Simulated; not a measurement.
## Collinear magnetic orders of YCoC

Aim: find out whether YCoC carries moments, and which collinear order costs least.

Program: an electronic-structure code. Level of theory: LDA; plane-wave spin-polarised DFT, collinear, default PAW files, self-consistent single point. Results are calculated unless marked as measured.

### 1. The starting structure

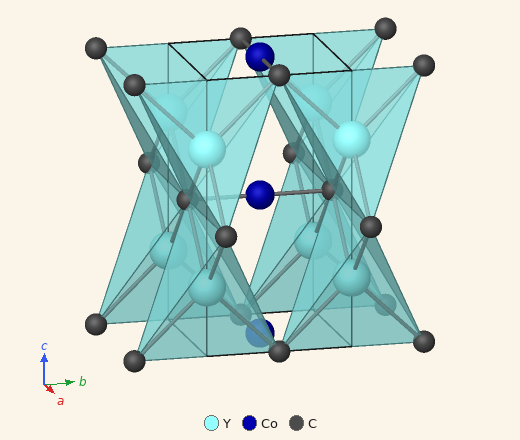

Start, viewed slightly off an axis; yttrium light teal, cobalt blue, carbon dark grey. Some periodic images of atoms are drawn too.

### 2. Run 1 (ferro ++)

The first start has every moment pointing the same way.

The input, input.yaml:

```yaml
crystal:
  lattice:
    - [3.627138, 0.0, 0.0]
    - [0.0, 3.627138, 0.0]
    - [0.0, 0.0, 6.91468143]
  atoms:
    - { symbol: "Y", position: [0.0, 0.0, 0.75] }
    - { symbol: "Y", position: [0.0, 0.0, 0.25] }
    - { symbol: Co, position: [0.5, 0.5, 0.0], spin: 2.0 }
    - { symbol: Co, position: [0.5, 0.5, 0.5], spin: 2.0 }
    - { symbol: C, position: [0.5, 0.0, 0.5] }
    - { symbol: C, position: [0.0, 0.5, 0.0] }
magnetization:
  spin_polarized: true
kpoints:
  mp_grid: { grid: [10, 10, 6] }
hamiltonian:
  xc: lda
scf:
  occupations: { method: fermi_dirac, width: 0.1 }
  lower_state_search: "off"
checkpoint:
  write: ground.run
  compress: false
  write_wavefunctions: false
  write_every: 100000
```

Command:

```console
dft run input.yaml --threads 4 --pin off --max-ram 8192MiB --backend cpu --events-out ev --progress --plain --runs-dir out
```

Numbers of over 12 decimals in the logs are rounded to 6 here.

Output:

```text
Engine: dft, aarch64-unknown-linux-gnu
Pseudopotentials: kind: paw
Pseudopotential: Y, paw, valence charge 11, recommended cutoff 420 eV (normal), Y.paw
Pseudopotential: Co, paw, valence charge 17, recommended cutoff 420 eV (normal), Co.paw
Pseudopotential: C, paw, valence charge 4, recommended cutoff 420 eV (normal), C.paw
Functional definition: SPW92
  exchange = slater_x
  correlation = pw_c
Crystal: 6 atoms, lattice volume = 90.970 Å³
Basis set: ecut = 420 eV, 1775 PW (Γ)
Bands: 41, of which v1, the nominal top of the filled ones, is band 32 counted from 1 (31 counted from 0)
Symmetry: 16 space group operations
Space group: P42/mmc (ITA 131), of the structure as read, at distance tolerance 4.5e-5 Å
Magnetic group: BNS 131.435 (UNI 1095), of the structure as read, at distance tolerance 4.5e-5 Å
k-points: 84 of 600
Non-local potential: Y, projectors of the file, l = 0: 3, l = 1: 2, l = 2: 2, l = 3: 1
Non-local potential: Co, projectors of the file, l = 0: 3, l = 1: 2, l = 2: 3, l = 3: 1
Non-local potential: C, projectors of the file, l = 0: 2, l = 1: 2, l = 2: 1
PAW form: soft (Blöchl's): semilocal exchange-correlation on the pseudo side does not see the compensation charge
PAW frozen core: Y, regenerated for the run's functional, and the local potential with it (the file was generated under x = pbe(κ = 0.804, μ = 0.219515), c = pbe(β = 0.066725))
PAW frozen core: Co, regenerated for the run's functional, and the local potential with it (the file was generated under x = pbe(κ = 0.804, μ = 0.219515), c = pbe(β = 0.066725))
PAW frozen core: C, regenerated for the run's functional, and the local potential with it (the file was generated under x = pbe(κ = 0.804, μ = 0.219515), c = pbe(β = 0.066725))
PAW one-centre angular grid: Y, 590 points (default); XC on 64 Gauss nodes
PAW one-centre angular grid: Co, 590 points (default); XC on 64 Gauss nodes
PAW one-centre angular grid: C, 110 points (default); XC on 64 Gauss nodes
Initial density: superposition of atomic densities (chi_scale 0.1, normalization cell, long waves kept (reshape's long-wave potential 0.00 eV rms))
Starting moments: Σ|m| = 4 μB on 2 of 6 sites
Initial wavefunctions: pseudopotential atomic-orbital guess
Functional: x = slater, c = lda
SCF iter   1: F=—  HF=-18106.577852 eV  |F-HF|=—  |Δ(HF+E_count)|=         —  Δρ=1.03e-1 (↑1.03e-1 ↓5.53e-2)  dr2=1.66e1  dr2_m=8.73e-1  M=2.377 μB ∫|m|=3.123 μB  β_m=0.30  ethr=3.10e-3  ⟨swp⟩=5.8  Hψ=24275  notcnv=0
preconditioner: auto → Kerker (q_TF=auto, 2.573 Å⁻¹)  [metal: Δε(μ)=0.025 eV  Ē_g=11.423 eV  σ=0.100 eV  W_gap=0.06  n_scr=28 (ndim 8)  ℏωp=25.8 eV  f_vac=0.000  D(μ)=3.89/eV (n_scr^D=38)]
spin=Collinear: Kerker preconditioning applied to the charge; magnetization (m = ρ↑ − ρ↓) channel mixes plain (no charge-response kernel on spin).
SCF iter   2: F=—  HF=-18105.508722 eV  |F-HF|=—  |Δ(HF+E_count)|=    1.07e0  Δρ=1.11e-1 (↑2.51e-2 ↓1.11e-1)  dr2=8.76e0  dr2_m=3.10e0  M=1.408 μB ∫|m|=1.796 μB  β_m=0.30  ethr=3.10e-3  ⟨swp⟩=3.0  Hψ=15691  notcnv=0  defer=48
SCF iter   3: F=—  HF=-18104.898386 eV  |F-HF|=—  |Δ(HF+E_count)|=   6.10e-1  Δρ=4.55e-2 (↑4.55e-2 ↓3.10e-2)  dr2=1.37e0  dr2_m=9.46e-1  M=1.619 μB ∫|m|=2.140 μB  β_m=0.30  ethr=3.10e-3  ⟨swp⟩=2.1  Hψ=11404  notcnv=0  defer=151
SCF iter   4: F=—  HF=-18104.663100 eV  |F-HF|=—  |Δ(HF+E_count)|=   2.35e-1  Δρ=3.70e-2 (↑2.85e-2 ↓3.70e-2)  dr2=2.76e-1  dr2_m=8.51e-1  M=1.402 μB ∫|m|=1.900 μB  β_m=0.30  ethr=2.14e-3  ⟨swp⟩=2.3  Hψ=10884  notcnv=0  defer=155
SCF iter   5: F=—  HF=-18104.670713 eV  |F-HF|=—  |Δ(HF+E_count)|=   7.61e-3  Δρ=2.62e-2 (↑2.53e-2 ↓2.62e-2)  dr2=3.71e-2  dr2_m=5.50e-1  M=1.333 μB ∫|m|=1.810 μB  β_m=0.30  ethr=4.31e-4  ⟨swp⟩=2.2  Hψ=11295  notcnv=0  defer=115
SCF iter   6: F=—  HF=-18104.695998 eV  |F-HF|=—  |Δ(HF+E_count)|=   2.53e-2  Δρ=2.21e-2 (↑2.21e-2 ↓2.06e-2)  dr2=3.40e-3  dr2_m=3.79e-1  M=1.265 μB ∫|m|=1.717 μB  β_m=0.30  ethr=5.80e-5  ⟨swp⟩=2.0  Hψ=9129  notcnv=0  defer=115
SCF iter   7: F=—  HF=-18104.723149 eV  |F-HF|=—  |Δ(HF+E_count)|=   2.72e-2  Δρ=1.90e-2 (↑1.90e-2 ↓1.75e-2)  dr2=1.85e-3  dr2_m=2.76e-1  M=1.198 μB ∫|m|=1.622 μB  β_m=0.30  ethr=5.31e-6  ⟨swp⟩=2.0  Hψ=13004  notcnv=0  defer=115
SCF iter   8: F=—  HF=-18104.740266 eV  |F-HF|=—  |Δ(HF+E_count)|=   1.71e-2  Δρ=1.63e-2 (↑1.63e-2 ↓1.57e-2)  dr2=4.52e-4  dr2_m=2.12e-1  M=1.133 μB ∫|m|=1.527 μB  β_m=0.30  ethr=2.88e-6  ⟨swp⟩=2.0  Hψ=9264  notcnv=0  defer=115
SCF iter   9: F=—  HF=-18104.752810 eV  |F-HF|=—  |Δ(HF+E_count)|=   1.25e-2  Δρ=1.40e-2 (↑1.40e-2 ↓1.39e-2)  dr2=1.22e-4  dr2_m=1.62e-1  M=1.077 μB ∫|m|=1.445 μB  β_m=0.30  ethr=7.06e-7  ⟨swp⟩=2.0  Hψ=12323  notcnv=0  defer=115
Mixer restart at iter 9: flushing history
spin-set hold released at iteration 9 (site moments contracting): the magnetisation degrees of freedom join the quasi-Newton model from the next iteration; the mixer history was flushed
[...]
SCF iter  23: F=—  HF=-18104.804240 eV  |F-HF|=—  |Δ(HF+E_count)|=   7.21e-7  Δρ=1.44e-5 (↑1.44e-5 ↓1.10e-5)  dr2=4.43e-7  dr2_m=2.81e-9  M=0.052 μB ∫|m|=0.063 μB  β_m=0.98  ethr=1.05e-9  ⟨swp⟩=3.0  Hψ=14775  notcnv=0  defer=116
iter 24 did not close the SCF: its close was put off for a magnetic moment that had not settled (scf_convergence_deferred on its scf_iter line)
SCF iter  24: F=-18104.804240 eV  HF=-18104.804240 eV  |F-HF|=6.26e-8  |Δ(HF+E_count)|=   1.57e-7  Δρ=6.51e-6 (↑6.51e-6 ↓4.43e-6)  dr2=6.89e-8  dr2_m=1.13e-9  M=0.041 μB ∫|m|=0.050 μB  β_m=0.99  ethr=1.56e-10  ⟨swp⟩=1.2  Hψ=21332  notcnv=0
iter 25 did not close the SCF: its close was put off for a magnetic moment that had not settled (scf_convergence_deferred on its scf_iter line)
SCF iter  25: F=-18104.804240 eV  HF=-18104.804240 eV  |F-HF|=2.31e-8  |Δ(HF+E_count)|=   1.13e-7  Δρ=3.72e-6 (↑3.72e-6 ↓2.68e-6)  dr2=2.60e-8  dr2_m=2.78e-10  M=0.027 μB ∫|m|=0.034 μB  β_m=1.00  ethr=1.08e-10  ⟨swp⟩=1.0  Hψ=22734  notcnv=0
iter 26 did not close the SCF: its close was put off for a magnetic moment that had not settled (scf_convergence_deferred on its scf_iter line)
SCF iter  26: F=-18104.804240 eV  HF=-18104.804240 eV  |F-HF|=8.77e-9  |Δ(HF+E_count)|=   2.39e-8  Δρ=2.34e-6 (↑2.34e-6 ↓1.60e-6)  dr2=9.82e-9  dr2_m=1.38e-10  M=0.022 μB ∫|m|=0.027 μB  β_m=1.00  ethr=4.07e-11  ⟨swp⟩=1.0  Hψ=22553  notcnv=0
iter 27 did not close the SCF: its close was put off for a magnetic moment that had not settled (scf_convergence_deferred on its scf_iter line)
SCF iter  27: F=-18104.804240 eV  HF=-18104.804240 eV  |F-HF|=1.00e-8  |Δ(HF+E_count)|=   1.23e-8  Δρ=2.29e-6 (↑2.29e-6 ↓1.68e-6)  dr2=1.08e-8  dr2_m=8.43e-11  M=0.019 μB ∫|m|=0.023 μB  β_m=0.98  ethr=1.53e-11  ⟨swp⟩=1.0  Hψ=22607  notcnv=0
SCF iter  28: F=-18104.804240 eV  HF=-18104.804240 eV  |F-HF|=2.81e-9  |Δ(HF+E_count)|=   1.72e-8  Δρ=1.36e-6 (↑1.36e-6 ↓1.10e-6)  dr2=3.09e-9  dr2_m=2.42e-11  M=0.012 μB ∫|m|=0.014 μB  ethr=1.53e-11  ⟨swp⟩=1.0  Hψ=25129  notcnv=0
SCF 1 converged in 28 iterations: F = -18104.804240 eV  dr2 = 3.09e-9
  greatest PAW one-centre occupation: 1.001 electrons in one spin orbital (limit 2), on the Co atom at site 3 (counted from 0), in its partial waves of l = 1
SCF converged after 28 iterations
Magnetization: 0.0116 μB (32.0058 up, 31.9942 down)
Absolute magnetization: 0.0143 μB (∫|ρ↑−ρ↓|, with the PAW one-centre terms)
Spin contamination: 0.0000 ħ² per cell (⟨S²⟩ above its minimum at these occupations)
Per-site moments (μB) at R_I (Å): [(-0.000133621, 1.033503), (-0.000133621, 1.033503), (0.00561487, 0.7480972125), (0.00561487, 0.7480972125), (5.726511713768906e-6, 0.7480972125), (5.726511713207015e-6, 0.7480972125)]
Free energy (F): -18104.804240 eV
Harris-Foulkes:  -18104.804240 eV  (|F-HF|=2.81e-9)
Internal energy: -18104.650501 eV  (E = F + TS)
E sigma→0 (E₀):  -18104.727371 eV
Entropy (-TS):   -0.153739 eV (-25.623 meV/atom)
Fermi energy:    11.935322 eV
--- Per-component energies (eV) ---
  E_band       = -826.865661
  E_kinetic    = 1698.423174
  E_local      = -8881.375042  (includes V_loc(G=0)·N_el)
  E_nonlocal   = 1077.513478
  E_hartree    = 3653.969916
  E_xc         = -755.776124
  E_vxc        = -927.168963  (∫ρ·V_xc dr)
  E_paw        = -8533.710584  (= ΣΔE_a)
  E_vpaw       = -1102.203226  (= ΣTr[D̂ρ^β])
  E_aug_tail   = 0.000103  (compensation charges beyond the density's cutoff)
  E_ewald      = -6365.316760
  E_core_change = 1.621338  (= ΣΔE_core)
  E_smearing   = -0.153739  (= −TS)
  E_closure    = 0.000000  (closes the sum)
  Σ components = -18104.804240   (vs F -18104.804240, Δ=0.00e0)
```

Run time: 28 s. Hardware: 4 threads of Arm Neoverse V1, shared host; peak memory 0.71 GiB; 1.7 min of CPU time.

Site moment by atom:

```
atom  site moment (μB)
  Y1           -0.0001
  Y2           -0.0001
 Co3            0.0056
 Co4            0.0056
  C5            0.0000
  C6            0.0000
```

The run ends non-magnetic by the rule used here (no moment over 0.15 μB; the largest is 0.006).

### 3. Start 2: antiferro +−

Opposed moments come next; the k mesh has the same density, so that energies compare.

input.yaml: that of step 2 with these lines changed.

```diff
@@ -9,3 +9,3 @@
     - { symbol: Co, position: [0.5, 0.5, 0.0], spin: 2.0 }
-    - { symbol: Co, position: [0.5, 0.5, 0.5], spin: 2.0 }
+    - { symbol: Co, position: [0.5, 0.5, 0.5], spin: -2.0 }
     - { symbol: C, position: [0.5, 0.0, 0.5] }
```

Output:

```text
[...]
Crystal: 6 atoms, lattice volume = 90.970 Å³
Basis set: ecut = 420 eV, 1775 PW (Γ)
Bands: 41, of which v1, the nominal top of the filled ones, is band 32 counted from 1 (31 counted from 0)
Symmetry: 8 space group operations
[...]
k-points: 144 of 600
[...]
Starting moments: Σ|m| = 4 μB on 2 of 6 sites
Starting magnetic order: altermagnet, d-wave, planar spin-momentum locking; spin-degenerate planes through Γ normal to [1 -1 0], [1 1 0] of the run's lattice
[...]
SCF iter   1: F=—  HF=-18106.417381 eV  |F-HF|=—  |Δ(HF+E_count)|=         —  Δρ=8.51e-2 (↑8.51e-2 ↓8.51e-2)  dr2=1.61e1  dr2_m=1.34e0  M=0.000 μB ∫|m|=2.744 μB  β_m=0.30  ethr=3.10e-3  ⟨swp⟩=5.8  Hψ=42356  notcnv=0  defer=5
[...]
SCF iter  22: F=-18104.804240 eV  HF=-18104.804240 eV  |F-HF|=1.10e-9  |Δ(HF+E_count)|=  4.22e-10  Δρ=6.65e-7 (↑6.65e-7 ↓6.56e-7)  dr2=1.34e-9  dr2_m=1.35e-11  M=-0.001 μB ∫|m|=0.001 μB  ethr=1.14e-11  ⟨swp⟩=1.0  Hψ=24548  notcnv=0
SCF 1 converged in 22 iterations: F = -18104.804240 eV  dr2 = 1.34e-9
[...]
SCF converged after 22 iterations
Magnetization: -0.0008 μB (31.9996 up, 32.0004 down)
Absolute magnetization: 0.0010 μB (∫|ρ↑−ρ↓|, with the PAW one-centre terms)
[...]
Per-site moments (μB) at R_I (Å): [(9.25072410431186e-6, 1.033503), (9.250724104307203e-6, 1.033503), (-0.000392431, 0.7480972125), (-0.000385091, 0.7480972125), (-7.99551208277016e-7, 0.7480972125), (-1.3804271609176908e-8, 0.7480972125)]
Free energy (F): -18104.804240 eV
[...]
Internal energy: -18104.650498 eV  (E = F + TS)
E sigma→0 (E₀):  -18104.727369 eV
Entropy (-TS):   -0.153742 eV (-25.624 meV/atom)
Fermi energy:    11.935311 eV
[...]
```

The job ended after 31 s (4 threads; peak memory 0.96 GiB).

Site moment by atom:

```
atom  site moment (μB)
  Y1            0.0000
  Y2            0.0000
 Co3           -0.0004
 Co4           -0.0004
  C5            0.0000
  C6            0.0000
```

The run ends non-magnetic by the rule used here (no moment over 0.15 μB; the largest is 0.000).

### 4. Results

| Property | Result |
| --- | --- |
| lowest state found | non-magnetic |
| starts that kept a moment | 0 of 2 |

In words: None of the 2 starts keeps a moment, so these runs find no magnetism at this level; orders in larger cells may still exist. The runs' energies spread over under 0.001 meV an atom.

To bear in mind: Only free energies at a smearing of 0.1 eV are compared; with states at the Fermi level the differences shift at zero width. Only 1 distinct collinear end states were compared; further patterns, canted and longer-period orders are not in the ranking. The cell is a computed entry of a database, at its computed volume; whether it is the phase that this substance takes at low temperature was not checked, so the results belong to this structure alone. The program's own search for lower states was off in the run that this rests on.

[Logs and program files are shortened in this print: banners, set-up blocks, solver, clock and traceback lines can be left out without a mark of their own.]

[Logs are printed without paths, hosts, clocks, repeated set-up lines and the standing remarks that a program may print on its own settings, such as how far it seeks lower states.]

[Hosts, paths, dates, database ids (printed as entryN), source tags and the programs' standing remarks are cut or masked in the printed files.]

[Where a cell is said to come from a database of computed structures, the database is the Materials Project.]
